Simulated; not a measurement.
# CdF₂: Seebeck coefficient, conductivity and power factor with holes

CdF₂, cubic, space group Fm3̄m (No. 225), with a = 5.298 Å, at 300 K. The bands were computed in the unnamed code with LDA on 14 × 14 × 14 k-points. The Boltzmann equation is solved for rigid bands with a constant relaxation time τ. The cell was relaxed with the same functional.

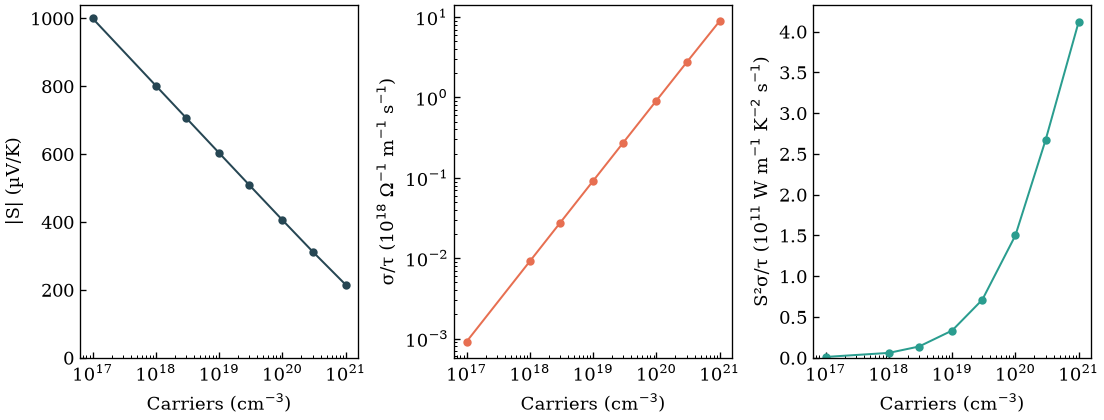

|S| falls with doping while the conductivity rises, so their combination S²σ has a best doping. Here S²σ/τ still rises at 10²¹ cm⁻³, the heaviest doping shown, where |S| is 215 µV/K. To turn this into a power factor one needs τ, which these bands don't give: with τ = 10 fs it would be 41 µW cm⁻¹ K⁻². Whether the crystal can be doped that far is another question. The bands have no spin–orbit coupling, which in a crystal with Cd shifts and splits the band edges somewhat.

Measured cost of this study's runs, whether or not they are used above (unnamed code, LDA, CdF2, 3 atoms, cutoff 420 eV), all on 4 threads of Arm Neoverse V1, shared host:

| run | k-mesh | dense mesh | runs | wall time |
| --- | --- | --- | --- | --- |
| SCF | 6×6×6 | – | 1 | 1 s |
| cell relaxation | 8×8×8 | – | 2 | 1.1 to 2.8 s each |
| SCF, dense-mesh levels and bands, from a saved state | 8×8×8 | 14×14×14 | 1 | 1.5 s |
| SCF and states at listed k-points, from a saved state | 8×8×8 | – | 3 | 0.68 to 2.1 s each |

Each time is that of one step. Some steps read the files of earlier runs, which need not all be listed here.
